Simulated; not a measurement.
## Run report: AlN, phonon calculation (part 1 of 2)

The run: phonon calculation of AlN (2 atoms in the cell). Method and program: DFT, PBEsol, all-electron LAPW, scalar-relativistic; harmonic phonons by finite displacements, no spin polarisation.

The structure derives from a Materials Project entry. It belongs to a series of runs on one base structure; here: volume scaled by 1.015.

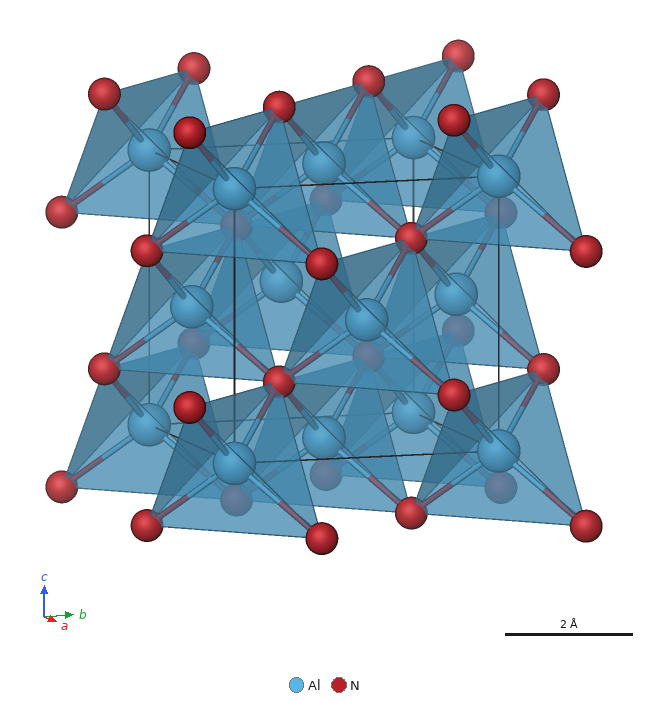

*The input geometry (polyhedral view of the cell 4 times as large as that of the calculation, set on its symmetry axes, seen slightly off an axis; polyhedra are completed across the faces of the cell).*

**The input**
```yaml
crystal:
  lattice:
    - [0.0, 2.1995686109, 2.1995686109]
    - [2.1995686109, 0.0, 2.1995686109]
    - [2.1995686109, 2.1995686109, 0.0]
  atoms:
    - { symbol: Al, position: [0.0, 0.0, 0.0] }
    - { symbol: "N", position: [0.25, 0.25, 0.25] }
kpoints:
  mp_grid: { grid: [8, 8, 8] }
scf:
  occupations: { method: fixed }
hamiltonian:
  xc: pbesol
  pseudopotentials: { kind: all_electron, lapw: { basis_error: 0.0005 } }
phonons:
  qmesh: [2, 2, 2]
  qpath:
    path:
      - [0.0, 0.0, 0.0]
      - [-0.5, -0.5, 0.0]
      - [-0.375, -0.375, 0.25]
      - [-0.375, 0.0, 0.375]
      - [0.0, 0.0, 0.0]
      - [0.0, 0.0, 0.5]
      - [-0.5, -0.25, 0.25]
      - [-0.5, -0.5, 0.0]
    npoints: 6
  temperatures: { t_min: 0, t_max: 1000, t_step: 100 }
```

Command:
```bash
dft run input.yaml --threads 2 --pin off --max-ram 5120MiB --backend cpu --events-out ev --progress --plain --runs-dir out
```

**Output**
```
LAPW: plane waves up to 10.638 Å⁻¹, error target 5.0e-4 eV per atom; small_component_spin mean_spin; N in spheres of 0.883 Å, 7 of its electrons in bands, Dirac shells []; Al in spheres of 0.964 Å, 11 of its electrons in bands, Dirac shells [] (how accurate: hamiltonian.pseudopotentials.lapw.basis_error, Limitations)
Engine: dft, aarch64-unknown-linux-gnu
Pseudopotentials: kind: all_electron
Pseudopotential: Al, LAPW, valence charge 11, lapw/all_electron/scalar/gaussian/Al, Koelling and Harmon's equation, gaussian nucleus
Pseudopotential: N, LAPW, valence charge 7, lapw/all_electron/scalar/gaussian/N, Koelling and Harmon's equation, gaussian nucleus
Functional definition: PBEsol
  exchange = pbesol_x
  correlation = pbesol_c
davidson cushion auto → on  (no smearing: the cushion is to keep the highest requested band from converging to the state above it; pin scf.eigensolver.cushion to override)
Crystal: 4 atoms, lattice volume = 42.567 Å³
Basis set: ecut = 431.1382629949021 eV, 855 PW (Γ), FFT grids on a1, a2, −a1+a2+a3, exchange–correlation at level 2
Bands: 22, of which v1, the nominal top of the filled ones, is band 18 counted from 1 (17 counted from 0)
Symmetry: 16 space group operations
k-points: 39 of 256 (time reversal used)
Non-local potential: Al, projectors of the file, none
Non-local potential: N, projectors of the file, none
Initial density: superposition of atomic densities (chi_scale 0.1, normalization cell, long waves kept (reshape's long-wave potential 0.00 eV rms))
Initial wavefunctions: plane waves of lowest kinetic energy (no species holds an atomic orbital)
Functional: x = pbesol(κ = 0.804, μ = 0.12345679012345678), c = pbesol(β = 0.046)
iter 1 solved again at ethr=3.09e-2 eV; its pass at ethr=1.00e-1 eV (dr2=1.11e1 eV) is discarded
SCF iter   1: F=—  HF=-16168.714775 eV  |F-HF|=—  |Δ(HF+E_count)|=         —  Δρ=1.46e-1  dr2=1.11e1  ethr=3.09e-2  ⟨swp⟩=2.0  Hψ=5915  notcnv=0
preconditioner: auto → none  [insulator: Δε(μ)=5.681 eV  Ē_g=14.507 eV  n_scr=14 (ndim 8)  ℏωp=22.8 eV  f_vac=0.000  ε∞_Penn≈3.5]
iter 2 solved again at ethr=1.96e-3 eV; its pass at ethr=3.09e-2 eV (dr2=7.07e-1 eV) is discarded
SCF iter   2: F=—  HF=-16164.890655 eV  |F-HF|=—  |Δ(HF+E_count)|=    3.82e0  Δρ=4.95e-2  dr2=7.11e-1  ethr=1.96e-3  ⟨swp⟩=2.0  Hψ=4612  notcnv=0
SCF iter   3: F=—  HF=-16164.189829 eV  |F-HF|=—  |Δ(HF+E_count)|=   7.01e-1  Δρ=1.68e-2  dr2=9.79e-2  ethr=1.96e-3  ⟨swp⟩=3.0  Hψ=2943  notcnv=0
SCF iter   4: F=—  HF=-16164.171035 eV  |F-HF|=—  |Δ(HF+E_count)|=         —  Δρ=6.35e-4  dr2=1.63e-4  ethr=2.72e-4  ⟨swp⟩=2.0  Hψ=2607  notcnv=0
the basis was enlarged: its passes take 759.4 KiB over the memory plan, 2 of 2 planned eigensolver slots
SCF iter   5: F=—  HF=-16164.170625 eV  |F-HF|=—  |Δ(HF+E_count)|=   4.09e-4  Δρ=2.69e-4  dr2=3.59e-5  ethr=4.51e-7  ⟨swp⟩=3.4  Hψ=2931  notcnv=0
SCF iter   6: F=—  HF=-16164.170596 eV  |F-HF|=—  |Δ(HF+E_count)|=   2.94e-5  Δρ=7.72e-5  dr2=9.21e-7  ethr=9.97e-8  ⟨swp⟩=2.9  Hψ=2679  notcnv=0
SCF iter   7: F=—  HF=-16164.170596 eV  |F-HF|=—  |Δ(HF+E_count)|=   3.27e-7  Δρ=7.22e-6  dr2=1.17e-8  ethr=2.56e-9  ⟨swp⟩=3.0  Hψ=2808  notcnv=0
SCF iter   8: F=-16164.170596 eV  HF=-16164.170596 eV  |F-HF|=1.27e-11  |Δ(HF+E_count)|=   7.13e-9  Δρ=4.50e-7  dr2=2.96e-11  ethr=3.25e-11  ⟨swp⟩=3.0  Hψ=2934  notcnv=0
SCF 1 converged in 8 iterations: F = -16164.170596 eV  dr2 = 2.96e-11
Symmetry: 1 space group operations
k-points: 132 of 256 (time reversal used)
Initial density: handed on by an earlier stage of this run
Initial wavefunctions: plane waves of lowest kinetic energy (no species holds an atomic orbital; no wavefunctions were taken with the density)
iter 1 solved again at ethr=5.88e-7 eV; its pass at ethr=1.00e-1 eV (dr2=2.12e-4 eV) is discarded
SCF iter   1: F=—  HF=-16164.169777 eV  |F-HF|=—  |Δ(HF+E_count)|=         —  Δρ=7.59e-4  dr2=2.07e-4  ethr=5.88e-7  ⟨swp⟩=5.0  Hψ=25346  notcnv=0
preconditioner: auto → none  [insulator: Δε(μ)=3.141 eV  Ē_g=12.943 eV  n_scr=14 (ndim 8)  ℏωp=22.8 eV  f_vac=0.000  ε∞_Penn≈4.1]
SCF iter   2: F=—  HF=-16164.169722 eV  |F-HF|=—  |Δ(HF+E_count)|=   5.49e-5  Δρ=3.27e-4  dr2=5.04e-5  ethr=5.76e-7  ⟨swp⟩=3.0  Hψ=9947  notcnv=0
SCF iter   3: F=—  HF=-16164.169712 eV  |F-HF|=—  |Δ(HF+E_count)|=   1.01e-5  Δρ=1.96e-4  dr2=1.33e-5  ethr=1.40e-7  ⟨swp⟩=3.0  Hψ=9825  notcnv=0
SCF iter   4: F=—  HF=-16164.169710 eV  |F-HF|=—  |Δ(HF+E_count)|=   1.74e-6  Δρ=8.46e-5  dr2=2.11e-6  ethr=3.70e-8  ⟨swp⟩=2.0  Hψ=8847  notcnv=0
iter 5 solved again at ethr=2.27e-10 eV; its pass at ethr=5.85e-9 eV (dr2=8.17e-8 eV) is discarded
SCF iter   5: F=—  HF=-16164.169710 eV  |F-HF|=—  |Δ(HF+E_count)|=   7.94e-8  Δρ=1.72e-5  dr2=8.13e-8  ethr=2.27e-10  ⟨swp⟩=2.2  Hψ=15657  notcnv=0
SCF iter   6: F=—  HF=-16164.169710 eV  |F-HF|=—  |Δ(HF+E_count)|=   1.53e-8  Δρ=2.19e-6  dr2=1.44e-9  ethr=2.26e-10  ⟨swp⟩=3.0  Hψ=9286  notcnv=0
SCF iter   7: F=-16164.169710 eV  HF=-16164.169710 eV  |F-HF|=1.09e-11  |Δ(HF+E_count)|=  4.18e-11  Δρ=3.39e-7  dr2=3.04e-11  ethr=6.06e-12 (applied; sched 4.00e-12)  ⟨swp⟩=3.0  Hψ=9543  notcnv=0
SCF 2 converged in 7 iterations: F = -16164.169710 eV  dr2 = 3.04e-11
iter 1 solved again at ethr=2.18e-6 eV; its pass at ethr=1.00e-1 eV (dr2=7.84e-4 eV) is discarded
SCF iter   1: F=—  HF=-16164.170090 eV  |F-HF|=—  |Δ(HF+E_count)|=         —  Δρ=1.12e-3  dr2=7.81e-4  ethr=2.18e-6  ⟨swp⟩=4.4  Hψ=24522  notcnv=0
preconditioner: auto → none  [insulator: Δε(μ)=3.164 eV  Ē_g=12.943 eV  n_scr=14 (ndim 8)  ℏωp=22.8 eV  f_vac=0.000  ε∞_Penn≈4.1]
iter 2 solved again at ethr=1.16e-7 eV; its pass at ethr=2.17e-6 eV (dr2=4.17e-5 eV) is discarded
SCF iter   2: F=—  HF=-16164.169760 eV  |F-HF|=—  |Δ(HF+E_count)|=   3.30e-4  Δρ=3.25e-4  dr2=4.18e-5  ethr=1.16e-7  ⟨swp⟩=2.0  Hψ=16527  notcnv=0
SCF iter   3: F=—  HF=-16164.169749 eV  |F-HF|=—  |Δ(HF+E_count)|=   1.02e-5  Δρ=1.20e-4  dr2=3.65e-6  ethr=1.16e-7  ⟨swp⟩=3.0  Hψ=9894  notcnv=0
SCF iter   4: F=—  HF=-16164.169749 eV  |F-HF|=—  |Δ(HF+E_count)|=   1.60e-7  Δρ=3.92e-5  dr2=2.92e-7  ethr=1.01e-8  ⟨swp⟩=3.0  Hψ=9685  notcnv=0
SCF iter   5: F=—  HF=-16164.169749 eV  |F-HF|=—  |Δ(HF+E_count)|=   8.92e-8  Δρ=8.70e-6  dr2=4.14e-8  ethr=8.10e-10  ⟨swp⟩=3.0  Hψ=9369  notcnv=0
SCF iter   6: F=—  HF=-16164.169749 eV  |F-HF|=—  |Δ(HF+E_count)|=   1.41e-8  Δρ=2.99e-6  dr2=2.98e-9  ethr=1.15e-10  ⟨swp⟩=3.0  Hψ=9735  notcnv=0
SCF iter   7: F=-16164.169749 eV  HF=-16164.169749 eV  |F-HF|=0.00e0  |Δ(HF+E_count)|=  4.73e-11  Δρ=7.91e-7  dr2=1.46e-10  ethr=8.28e-12  ⟨swp⟩=3.0  Hψ=9429  notcnv=0
SCF 3 converged in 7 iterations: F = -16164.169749 eV  dr2 = 1.46e-10
Basis set: ecut = 431.1382629949021 eV, 845 PW (Γ), FFT grids on a1, a2, −a2+a3, exchange–correlation at level 2
Symmetry: 12 space group operations
k-points: 35 of 256 (time reversal used)
iter 1 solved again at ethr=3.09e-2 eV; its pass at ethr=1.00e-1 eV (dr2=1.11e1 eV) is discarded
SCF iter   1: F=—  HF=-16168.714783 eV  |F-HF|=—  |Δ(HF+E_count)|=         —  Δρ=1.46e-1  dr2=1.11e1  ethr=3.09e-2  ⟨swp⟩=2.0  Hψ=5285  notcnv=0
preconditioner: auto → none  [insulator: Δε(μ)=5.681 eV  Ē_g=14.506 eV  n_scr=16 (ndim 8)  ℏωp=22.8 eV  f_vac=0.000  ε∞_Penn≈3.5]
iter 2 solved again at ethr=1.96e-3 eV; its pass at ethr=3.09e-2 eV (dr2=7.07e-1 eV) is discarded
SCF iter   2: F=—  HF=-16164.890644 eV  |F-HF|=—  |Δ(HF+E_count)|=    3.82e0  Δρ=4.95e-2  dr2=7.11e-1  ethr=1.96e-3  ⟨swp⟩=2.0  Hψ=4155  notcnv=0
SCF iter   3: F=—  HF=-16164.189832 eV  |F-HF|=—  |Δ(HF+E_count)|=   7.01e-1  Δρ=1.68e-2  dr2=9.80e-2  ethr=1.96e-3  ⟨swp⟩=3.0  Hψ=2646  notcnv=0
SCF iter   4: F=—  HF=-16164.171034 eV  |F-HF|=—  |Δ(HF+E_count)|=         —  Δρ=6.36e-4  dr2=1.64e-4  ethr=2.72e-4  ⟨swp⟩=2.0  Hψ=2345  notcnv=0
the basis was enlarged: its passes take 759.4 KiB over the memory plan, 2 of 2 planned eigensolver slots
SCF iter   5: F=—  HF=-16164.170625 eV  |F-HF|=—  |Δ(HF+E_count)|=   4.09e-4  Δρ=2.69e-4  dr2=3.59e-5  ethr=4.56e-7  ⟨swp⟩=3.5  Hψ=2638  notcnv=0
SCF iter   6: F=—  HF=-16164.170596 eV  |F-HF|=—  |Δ(HF+E_count)|=   2.94e-5  Δρ=7.70e-5  dr2=9.13e-7  ethr=9.98e-8  ⟨swp⟩=3.0  Hψ=2407  notcnv=0
SCF iter   7: F=—  HF=-16164.170596 eV  |F-HF|=—  |Δ(HF+E_count)|=   3.26e-7  Δρ=7.17e-6  dr2=1.13e-8  ethr=2.54e-9  ⟨swp⟩=3.0  Hψ=2511  notcnv=0
SCF iter   8: F=-16164.170596 eV  HF=-16164.170596 eV  |F-HF|=1.64e-11  |Δ(HF+E_count)|=   7.08e-9  Δρ=4.49e-7  dr2=2.95e-11  ethr=3.14e-11  ⟨swp⟩=3.0  Hψ=2652  notcnv=0
SCF 4 converged in 8 iterations: F = -16164.170596 eV  dr2 = 2.95e-11
Symmetry: 2 space group operations
k-points: 78 of 256 (time reversal used)
iter 1 solved again at ethr=5.44e-7 eV; its pass at ethr=1.00e-1 eV (dr2=1.96e-4 eV) is discarded
SCF iter   1: F=—  HF=-16164.169807 eV  |F-HF|=—  |Δ(HF+E_count)|=         —  Δρ=7.33e-4  dr2=1.93e-4  ethr=5.44e-7  ⟨swp⟩=4.9  Hψ=15006  notcnv=0
preconditioner: auto → none  [insulator: Δε(μ)=3.165 eV  Ē_g=12.940 eV  n_scr=16 (ndim 8)  ℏωp=22.8 eV  f_vac=0.000  ε∞_Penn≈4.1]
SCF iter   2: F=—  HF=-16164.169749 eV  |F-HF|=—  |Δ(HF+E_count)|=   5.81e-5  Δρ=2.83e-4  dr2=3.33e-5  ethr=5.35e-7  ⟨swp⟩=3.0  Hψ=5874  notcnv=0
SCF iter   3: F=—  HF=-16164.169747 eV  |F-HF|=—  |Δ(HF+E_count)|=   2.60e-6  Δρ=1.75e-4  dr2=1.22e-5  ethr=9.25e-8  ⟨swp⟩=3.1  Hψ=5905  notcnv=0
iter 4 solved again at ethr=1.24e-9 eV; its pass at ethr=3.40e-8 eV (dr2=4.46e-7 eV) is discarded
SCF iter   4: F=—  HF=-16164.169744 eV  |F-HF|=—  |Δ(HF+E_count)|=   2.58e-6  Δρ=4.66e-5  dr2=4.46e-7  ethr=1.24e-9  ⟨swp⟩=2.0  Hψ=9348  notcnv=0
SCF iter   5: F=—  HF=-16164.169744 eV  |F-HF|=—  |Δ(HF+E_count)|=   2.65e-7  Δρ=1.30e-5  dr2=1.06e-7  ethr=1.24e-9  ⟨swp⟩=3.1  Hψ=5774  notcnv=0
SCF iter   6: F=—  HF=-16164.169744 eV  |F-HF|=—  |Δ(HF+E_count)|=   4.08e-9  Δρ=2.49e-6  dr2=1.22e-9  ethr=2.94e-10  ⟨swp⟩=3.0  Hψ=5763  notcnv=0
SCF iter   7: F=-16164.169744 eV  HF=-16164.169744 eV  |F-HF|=1.82e-11  |Δ(HF+E_count)|=  7.60e-10  Δρ=1.97e-7  dr2=6.47e-12  ethr=5.98e-12 (applied; sched 3.38e-12)  ⟨swp⟩=3.0  Hψ=5616  notcnv=0
SCF 5 converged in 7 iterations: F = -16164.169744 eV  dr2 = 6.47e-12
iter 1 solved again at ethr=5.56e-7 eV; its pass at ethr=1.00e-1 eV (dr2=2.00e-4 eV) is discarded
```

Run time: the PBEsol phonon run behind this took 4.5 min (wall time) on 2 threads of Arm Neoverse V1, with a peak memory of 0.68 GiB. The host was shared, so the time is rough. The program was a development build.
